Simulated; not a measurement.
## Geometry relaxation of SiC (part 1 of 2)

System: SiC (P1, 16 atoms in the cell).
Method: DFT PBE, scalar-relativistic, plane waves, PAW, no spin polarisation.

The structure derives from an entry of the Crystallography Open Database. It belongs to a series of runs on one base structure; here: all C atoms moved 0.3 A in one direction; relaxed back. Figures and captions count atoms from 1; the log counts them from 0 in places.

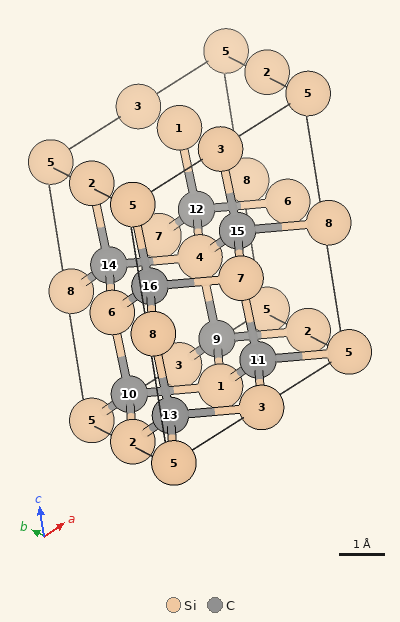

**Figure 1.** The input geometry (ball-and-stick view of the cell of the calculation, seen slightly off an axis; atoms are numbered from 1 in the order of the input). Near neighbours in the crystal (not all of them lie inside the picture): Si has 4 C at 1.61 to 2.08 Å; C has 4 Si at 1.61 to 2.08 Å.

## Key numbers

| quantity | value |
| --- | --- |
| outcome | converged |
| space group (tolerance 0.01 Å) | P1 (1) → F-43m (216) |
| electrons treated | 64 |
| free energy | −7097.2819 eV |
| Fermi energy | 9.980 eV |
| gap on the k-point mesh | 1.37 eV |
| pressure | 0.01 GPa |
| final volume | 168.02 Å³ |
| largest force (length of the vector) at the end | under 0.001 eV/Å |
| final cell | a = 6.194 Å, b = 6.194 Å, c = 6.194 Å, α = 60.00°, β = 60.00°, γ = 60.00° |
| hardware | 2 threads of Intel Xeon (Sapphire Rapids), 32 GiB of memory available, shared host |
| wall time | 3.3 min (CPU time 6.5 min) |
| peak memory | 1 GiB |

## Input file
```yaml
crystal:
  lattice:
    - [-4.37972819, 4.37972819, 0.0]
    - [-4.37972819, 0.0, 4.37972819]
    - [0.0, 4.37972819, 4.37972819]
  atoms:
    - { symbol: Si, position: [0.5162699227, 0.4712173866, 0.0053786867] }
    - { symbol: Si, position: [0.0162699227, 0.4712173866, 0.0053786867] }
    - { symbol: Si, position: [0.5162699227, -0.0287826134, 0.0053786867] }
    - { symbol: Si, position: [0.5162699227, 0.4712173866, 0.5053786867] }
    - { symbol: Si, position: [0.0162699227, -0.0287826134, 0.0053786867] }
    - { symbol: Si, position: [0.0162699227, 0.4712173866, 0.5053786867] }
    - { symbol: Si, position: [0.5162699227, -0.0287826134, 0.5053786867] }
    - { symbol: Si, position: [0.0162699227, -0.0287826134, 0.5053786867] }
    - { symbol: C, position: [0.6087300773, 0.6537826134, 0.1196213133] }
    - { symbol: C, position: [0.1087300773, 0.6537826134, 0.1196213133] }
    - { symbol: C, position: [0.6087300773, 0.1537826134, 0.1196213133] }
    - { symbol: C, position: [0.6087300773, 0.6537826134, 0.6196213133] }
    - { symbol: C, position: [0.1087300773, 0.1537826134, 0.1196213133] }
    - { symbol: C, position: [0.1087300773, 0.6537826134, 0.6196213133] }
    - { symbol: C, position: [0.6087300773, 0.1537826134, 0.6196213133] }
    - { symbol: C, position: [0.1087300773, 0.1537826134, 0.6196213133] }
basis:
  ecutwfc: 420
kpoints:
  mp_grid: { grid: [6, 6, 6] }
hamiltonian:
  xc: pbe
scf:
  occupations: { method: gaussian, width: 0.05 }
output:
  forces: true
  stress: true
  eigenvalues: true
relax:
  adjacent_minimum: "off"
  f_tol: 0.01
  max_steps: 80
  cell: { stress_tol: 0.1 }
```

Launched with:
```bash
dft run input.yaml --threads 2 --pin off --max-ram 5120MiB --backend cpu --events-out ev --progress --plain --runs-dir out
```

## What the program printed
```
Engine: dft, x86_64-unknown-linux-gnu
Pseudopotentials: kind: paw
Pseudopotential: Si, paw, valence charge 4, recommended cutoff 420 eV (normal), Si.paw
Pseudopotential: C, paw, valence charge 4, recommended cutoff 420 eV (normal), C.paw
Functional definition: PBE
  parameter kappa = 0.804
  parameter beta = 0.06672455060314922
  exchange = pbe_x(kappa = kappa, mu = beta*pi^2/3)
  correlation = pbe_c(beta = beta)
Crystal: 16 atoms, lattice volume = 168.024 Å³
Basis set: ecut = 420 eV, 3287 PW (Γ), exchange–correlation on 90×90×90 points (8 copies of the dense FFT grid, shifted against one another)
Bands: 48, of which v1, the nominal top of the filled ones, is band 32 counted from 1 (31 counted from 0)
Symmetry: 8 space group operations
Space group: P1 (ITA 1), of the structure as read, at distance tolerance 5.5e-5 Å
k-points: 112 of 216 (time reversal used)
Non-local potential: Si, projectors of the file, l = 0: 2, l = 1: 2, l = 2: 2
Non-local potential: C, projectors of the file, l = 0: 2, l = 1: 2, l = 2: 1
PAW form: soft (Blöchl's): semilocal exchange-correlation on the pseudo side does not see the compensation charge
PAW one-centre angular grid: Si, 110 points (default); XC on 64 Gauss nodes
PAW one-centre angular grid: C, 110 points (default); XC on 64 Gauss nodes
Initial density: superposition of atomic densities (neutral atoms: chi_scale 0, normalization atom), corrected by the library's trained network
Initial wavefunctions: pseudopotential atomic-orbital guess
Functional: x = pbe(κ = 0.804, μ = 0.2195149727645171), c = pbe(β = 0.06672455060314922)
SCF iter   1: F=—  HF=-7087.848081 eV  |F-HF|=—  |Δ(HF+E_count)|=         —  Δρ=2.49e-3  dr2=4.58e-3  ethr=1.77e-3  ⟨swp⟩=6.7  Hψ=26636  notcnv=0  defer=142
preconditioner: auto → Resta (q_TF=auto, 2.323 Å⁻¹)  ε∞=4.9  [insulator: Δε(μ)=0.308 eV  Ē_g=11.553 eV  σ=0.050 eV  W_gap=1.00  n_scr=26 (ndim 8)  ℏωp=22.9 eV  f_vac=0.000  D(μ)=0.00/eV (n_scr^D=0)  ε∞_Penn≈4.9]
SCF iter   2: F=—  HF=-7087.853647 eV  |F-HF|=—  |Δ(HF+E_count)|=   5.57e-3  Δρ=1.23e-3  dr2=1.06e-3  ethr=7.16e-6  ⟨swp⟩=2.1  Hψ=9602  notcnv=0  defer=394
SCF iter   3: F=—  HF=-7087.855446 eV  |F-HF|=—  |Δ(HF+E_count)|=   1.80e-3  Δρ=3.33e-4  dr2=1.18e-4  ethr=1.66e-6  ⟨swp⟩=2.9  Hψ=8546  notcnv=0  defer=394
SCF iter   4: F=—  HF=-7087.855523 eV  |F-HF|=—  |Δ(HF+E_count)|=   7.68e-5  Δρ=6.49e-5  dr2=5.61e-6  ethr=1.85e-7  ⟨swp⟩=2.9  Hψ=9290  notcnv=0  defer=394
SCF iter   5: F=—  HF=-7087.855613 eV  |F-HF|=—  |Δ(HF+E_count)|=   9.00e-5  Δρ=1.62e-5  dr2=3.44e-7  ethr=8.77e-9  ⟨swp⟩=2.5  Hψ=7772  notcnv=0  defer=394
SCF iter   6: F=-7087.855613 eV  HF=-7087.855613 eV  |F-HF|=4.21e-9  |Δ(HF+E_count)|=   4.70e-7  Δρ=3.15e-6  dr2=1.32e-8  ethr=1.56e-10  ⟨swp⟩=11.1  Hψ=27074  notcnv=0
SCF 1 converged in 6 iterations: F = -7087.855613 eV  dr2 = 1.32e-8
  greatest PAW one-centre occupation: 0.657 electrons in one spin orbital (limit 2), on the C atom at site 15 (counted from 0), in its partial waves of l = 0
relax step   1: F+E_penalty+E_count = -7087.85561337 eV  Δ(F+E_penalty+E_count) = +0.000e0 eV  max|allowed force component| = 5.643e0 eV/Å  Δτ_max = 0.0000 Å  P = +15.250 GPa  Ω = 168.024 Å³  (6 SCF iters, dr2 threshold 1.00e-7 eV, accepted)
Crystal: 16 atoms, lattice volume = 170.317 Å³
Basis set: ecut = 420 eV, 3333 PW (Γ), exchange–correlation on 90×90×90 points (8 copies of the dense FFT grid, shifted against one another)
Initial density: handed on by an earlier stage of this run
Initial wavefunctions: those handed on with the density
iter 1 solved again at ethr=6.00e-4 eV; its pass at ethr=3.10e-3 eV (dr2=3.84e-1 eV) is discarded
SCF iter   1: F=—  HF=-7093.063638 eV  |F-HF|=—  |Δ(HF+E_count)|=         —  Δρ=1.61e-2  dr2=3.84e-1  ethr=6.00e-4  ⟨swp⟩=2.7  Hψ=31075  notcnv=0
preconditioner: auto → Resta (q_TF=auto, 2.318 Å⁻¹)  ε∞=4.8  [insulator: Δε(μ)=1.065 eV  Ē_g=11.602 eV  σ=0.050 eV  W_gap=1.00  n_scr=28 (ndim 8)  ℏωp=22.8 eV  f_vac=0.000  D(μ)=0.00/eV (n_scr^D=0)  ε∞_Penn≈4.8]
SCF iter   2: F=—  HF=-7092.965464 eV  |F-HF|=—  |Δ(HF+E_count)|=   9.82e-2  Δρ=8.11e-3  dr2=9.79e-2  ethr=6.00e-4  ⟨swp⟩=2.0  Hψ=5885  notcnv=0  defer=6
SCF iter   3: F=—  HF=-7092.941087 eV  |F-HF|=—  |Δ(HF+E_count)|=   2.44e-2  Δρ=1.08e-3  dr2=1.48e-3  ethr=1.53e-4  ⟨swp⟩=3.7  Hψ=10930  notcnv=0  defer=16
SCF iter   4: F=—  HF=-7092.941471 eV  |F-HF|=—  |Δ(HF+E_count)|=   3.84e-4  Δρ=3.25e-4  dr2=1.55e-4  ethr=2.31e-6  ⟨swp⟩=2.4  Hψ=9161  notcnv=0  defer=16
SCF iter   5: F=—  HF=-7092.941503 eV  |F-HF|=—  |Δ(HF+E_count)|=   3.21e-5  Δρ=4.48e-5  dr2=2.26e-6  ethr=2.42e-7  ⟨swp⟩=2.2  Hψ=8484  notcnv=0  defer=16
SCF iter   6: F=-7092.941506 eV  HF=-7092.941506 eV  |F-HF|=7.42e-8  |Δ(HF+E_count)|=   2.71e-6  Δρ=8.70e-6  dr2=8.11e-8  ethr=2.50e-9  ⟨swp⟩=8.6  Hψ=25674  notcnv=0
the search or the solves at the SCF's close seem to have found levels that the self-consistency loop had missed (the run counts 1). By its estimate they hold under 1e-12 electrons; where the run keeps them, the occupations were computed again with them
SCF 2 converged in 6 iterations: F = -7092.941506 eV  dr2 = 8.11e-8
  greatest PAW one-centre occupation: 0.650 electrons in one spin orbital (limit 2), on the C atom at site 15 (counted from 0), in its partial waves of l = 0
relax step   2: F+E_penalty+E_count = -7092.94150588 eV  Δ(F+E_penalty+E_count) = -5.086e0 eV  max|allowed force component| = 3.143e0 eV/Å  Δτ_max = 0.0780 Å  P = +6.922 GPa  Ω = 170.317 Å³  energy of the carried Pulay correction = -3.922e-3 eV  (6 SCF iters, dr2 threshold 1.60e-6 eV, accepted)
Crystal: 16 atoms, lattice volume = 165.595 Å³
Basis set: ecut = 420 eV, 3243 PW (Γ), exchange–correlation on 90×90×90 points (8 copies of the dense FFT grid, shifted against one another)
iter 1 solved again at ethr=1.28e-3 eV; its pass at ethr=3.10e-3 eV (dr2=8.19e-1 eV) is discarded
SCF iter   1: F=—  HF=-7097.350272 eV  |F-HF|=—  |Δ(HF+E_count)|=         —  Δρ=2.43e-2  dr2=8.26e-1  ethr=1.28e-3  ⟨swp⟩=2.5  Hψ=31808  notcnv=0
preconditioner: auto → Resta (q_TF=auto, 2.329 Å⁻¹)  ε∞=4.7  [insulator: Δε(μ)=1.276 eV  Ē_g=11.967 eV  σ=0.050 eV  W_gap=1.00  n_scr=26 (ndim 8)  ℏωp=23.1 eV  f_vac=0.000  D(μ)=0.00/eV (n_scr^D=0)  ε∞_Penn≈4.7]
SCF iter   2: F=—  HF=-7097.069837 eV  |F-HF|=—  |Δ(HF+E_count)|=   2.80e-1  Δρ=1.19e-2  dr2=2.03e-1  ethr=1.28e-3  ⟨swp⟩=2.4  Hψ=6973  notcnv=0  defer=18
SCF iter   3: F=—  HF=-7096.982667 eV  |F-HF|=—  |Δ(HF+E_count)|=   8.72e-2  Δρ=7.84e-4  dr2=8.55e-4  ethr=3.18e-4  ⟨swp⟩=3.8  Hψ=11884  notcnv=0  defer=62
SCF iter   4: F=—  HF=-7096.982643 eV  |F-HF|=—  |Δ(HF+E_count)|=   2.42e-5  Δρ=2.56e-4  dr2=9.54e-5  ethr=1.34e-6  ⟨swp⟩=2.0  Hψ=9553  notcnv=0  defer=68
SCF iter   5: F=—  HF=-7096.982653 eV  |F-HF|=—  |Δ(HF+E_count)|=   9.57e-6  Δρ=5.26e-5  dr2=5.03e-6  ethr=1.49e-7  ⟨swp⟩=2.5  Hψ=8042  notcnv=0  defer=68
SCF iter   6: F=-7096.982656 eV  HF=-7096.982656 eV  |F-HF|=3.63e-8  |Δ(HF+E_count)|=   2.77e-6  Δρ=8.96e-6  dr2=8.23e-8  ethr=2.50e-9  ⟨swp⟩=11.0  Hψ=27775  notcnv=0
SCF 3 converged in 6 iterations: F = -7096.982656 eV  dr2 = 8.23e-8
  greatest PAW one-centre occupation: 0.646 electrons in one spin orbital (limit 2), on the C atom at site 15 (counted from 0), in its partial waves of l = 0
relax step   3: F+E_penalty+E_count = -7096.98265557 eV  Δ(F+E_penalty+E_count) = -4.041e0 eV  max|allowed force component| = 7.904e-1 eV/Å  Δτ_max = 0.0445 Å  P = +3.711 GPa  Ω = 165.595 Å³  energy of the carried Pulay correction = +4.214e-3 eV  (6 SCF iters, dr2 threshold 1.60e-6 eV, accepted)
Crystal: 16 atoms, lattice volume = 167.971 Å³
iter 1 solved again at ethr=1.83e-4 eV; its pass at ethr=3.10e-3 eV (dr2=1.17e-1 eV) is discarded
SCF iter   1: F=—  HF=-7097.328260 eV  |F-HF|=—  |Δ(HF+E_count)|=         —  Δρ=8.55e-3  dr2=1.18e-1  ethr=1.83e-4  ⟨swp⟩=3.7  Hψ=26224  notcnv=0  defer=10
preconditioner: auto → Resta (q_TF=auto, 2.323 Å⁻¹)  ε∞=4.7  [insulator: Δε(μ)=1.293 eV  Ē_g=11.850 eV  σ=0.050 eV  W_gap=1.00  n_scr=26 (ndim 8)  ℏωp=22.9 eV  f_vac=0.000  D(μ)=0.00/eV (n_scr^D=0)  ε∞_Penn≈4.7]
SCF iter   2: F=—  HF=-7097.290896 eV  |F-HF|=—  |Δ(HF+E_count)|=   3.74e-2  Δρ=3.91e-3  dr2=2.39e-2  ethr=1.83e-4  ⟨swp⟩=3.1  Hψ=9350  notcnv=0
SCF iter   3: F=—  HF=-7097.281867 eV  |F-HF|=—  |Δ(HF+E_count)|=   9.03e-3  Δρ=5.46e-4  dr2=3.98e-4  ethr=3.74e-5  ⟨swp⟩=2.4  Hψ=8311  notcnv=0
SCF iter   4: F=—  HF=-7097.281933 eV  |F-HF|=—  |Δ(HF+E_count)|=   6.57e-5  Δρ=1.66e-4  dr2=2.99e-5  ethr=6.21e-7  ⟨swp⟩=2.6  Hψ=9023  notcnv=0
SCF iter   5: F=-7097.281947 eV  HF=-7097.281946 eV  |F-HF|=3.86e-7  |Δ(HF+E_count)|=   1.35e-5  Δρ=1.68e-5  dr2=4.12e-7  ethr=2.50e-9  ⟨swp⟩=14.2  Hψ=30317  notcnv=0
the search or the solves at the SCF's close seem to have found levels that the self-consistency loop had missed (the run counts 7). By its estimate they hold under 1e-12 electrons; where the run keeps them, the occupations were computed again with them
SCF 4 converged in 5 iterations: F = -7097.281947 eV  dr2 = 4.12e-7
  greatest PAW one-centre occupation: 0.643 electrons in one spin orbital (limit 2), on the C atom at site 15 (counted from 0), in its partial waves of l = 0
relax step   4: F+E_penalty+E_count = -7097.28194682 eV  Δ(F+E_penalty+E_count) = -2.993e-1 eV  max|allowed force component| = 9.547e-3 eV/Å  Δτ_max = 0.0278 Å  P = +0.059 GPa  Ω = 167.971 Å³  energy of the carried Pulay correction = +9.069e-5 eV  (5 SCF iters, dr2 threshold 1.60e-6 eV, accepted)
Crystal: 16 atoms, lattice volume = 168.017 Å³
iter 1 solved again at ethr=3.56e-8 eV; its pass at ethr=3.10e-3 eV (dr2=2.28e-5 eV) is discarded
SCF iter   1: F=—  HF=-7097.281943 eV  |F-HF|=—  |Δ(HF+E_count)|=         —  Δρ=1.20e-4  dr2=2.46e-5  ethr=3.56e-8  ⟨swp⟩=2.3  Hψ=17739  notcnv=0
preconditioner: auto → Resta (q_TF=auto, 2.323 Å⁻¹)  ε∞=4.7  [insulator: Δε(μ)=1.372 eV  Ē_g=11.865 eV  σ=0.050 eV  W_gap=1.00  n_scr=26 (ndim 8)  ℏωp=22.9 eV  f_vac=0.000  D(μ)=0.00/eV (n_scr^D=0)  ε∞_Penn≈4.7]
SCF iter   2: F=—  HF=-7097.281937 eV  |F-HF|=—  |Δ(HF+E_count)|=   5.96e-6  Δρ=5.53e-5  dr2=4.92e-6  ethr=3.56e-8  ⟨swp⟩=2.1  Hψ=8802  notcnv=0
SCF iter   3: F=—  HF=-7097.281937 eV  |F-HF|=—  |Δ(HF+E_count)|=   8.48e-7  Δρ=1.23e-5  dr2=2.30e-7  ethr=7.68e-9  ⟨swp⟩=2.7  Hψ=8977  notcnv=0
SCF iter   4: F=-7097.281937 eV  HF=-7097.281937 eV  |F-HF|=6.41e-9  |Δ(HF+E_count)|=   6.22e-8  Δρ=2.76e-6  dr2=9.58e-9  ethr=7.55e-11  ⟨swp⟩=8.9  Hψ=24381  notcnv=0
SCF 5 converged in 4 iterations: F = -7097.281937 eV  dr2 = 9.58e-9
relax step   5: F+E_penalty+E_count = -7097.28193663 eV  Δ(F+E_penalty+E_count) = +1.020e-5 eV  max|allowed force component| = 1.511e-4 eV/Å  Δτ_max = 0.0003 Å  P = +0.000 GPa  Ω = 168.017 Å³  energy of the carried Pulay correction = +1.149e-5 eV  (4 SCF iters, dr2 threshold 4.83e-8 eV, accepted)
Initial wavefunctions: pseudopotential atomic-orbital guess (no wavefunctions were taken with the density)
iter 1 solved again at ethr=1.09e-7 eV; its pass at ethr=3.10e-3 eV (dr2=7.00e-5 eV) is discarded
SCF iter   1: F=—  HF=-7097.281870 eV  |F-HF|=—  |Δ(HF+E_count)|=         —  Δρ=2.88e-6  dr2=1.03e-8  ethr=1.09e-7  ⟨swp⟩=3.4  Hψ=41967  notcnv=0
eigensolver tolerance schedule: the retry pair's looser diagonalisation over-reported the residual by 6809.99 of it (diagonalisation noise at 0.32 of the residual, at the tolerance the schedule requests for it); recorded, not acted on — ethr = c·dr2/N_el stays at c = 1.0e-1
preconditioner: auto → Resta (q_TF=auto, 2.323 Å⁻¹)  ε∞=4.7  [insulator: Δε(μ)=1.373 eV  Ē_g=11.865 eV  σ=0.050 eV  W_gap=1.00  n_scr=26 (ndim 8)  ℏωp=22.9 eV  f_vac=0.000  D(μ)=0.00/eV (n_scr^D=0)  ε∞_Penn≈4.7]
SCF iter   2: F=—  HF=-7097.281937 eV  |F-HF|=—  |Δ(HF+E_count)|=   6.62e-5  Δρ=1.66e-6  dr2=3.74e-9  ethr=1.60e-11  ⟨swp⟩=3.0  Hψ=10095  notcnv=0
SCF iter   3: F=-7097.281937 eV  HF=-7097.281937 eV  |F-HF|=8.00e-11  |Δ(HF+E_count)|=   3.37e-9  Δρ=5.73e-7  dr2=4.51e-10  ethr=1.00e-12  ⟨swp⟩=5.8  Hψ=22484  notcnv=0
SCF 6 converged in 3 iterations: F = -7097.281937 eV  dr2 = 4.51e-10
relax step   6: F+E_penalty+E_count = -7097.28193663 eV  Δ(F+E_penalty+E_count) = -1.109e-9 eV  max|allowed force component| = 1.636e-4 eV/Å  Δτ_max = 0.0000 Å  P = +0.009 GPa  Ω = 168.017 Å³  stress off target by 1.38e-2 GPa  SCF on the basis re-selected at this cell (its energy is not comparable with the rows above)  (3 SCF iters)
```

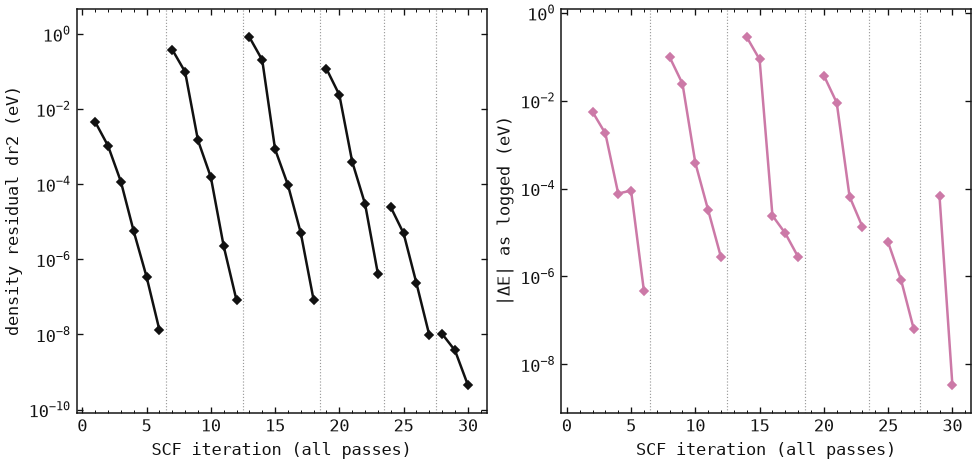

**Figure 2.** Convergence of the self-consistent field: density residual dr2 and size of the energy change against the SCF iteration. The dotted lines part the SCF passes of the relaxation: geometry steps, rejected trials and re-solves on a re-selected basis. The 6 passes take 3 to 6 iterations each, 30 in all.

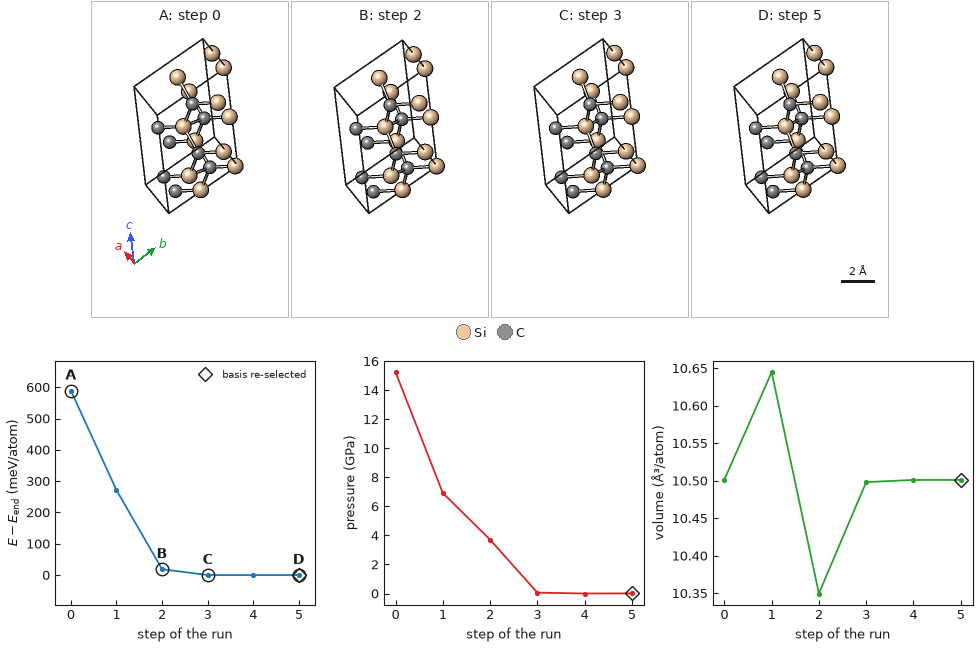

**Figure 3.** Frames of the relaxation (ball-and-stick view of the cell of the calculation, seen at an oblique angle) above the curves, on which the letters mark them (the first geometry is step 0 here and step 1 in the log).
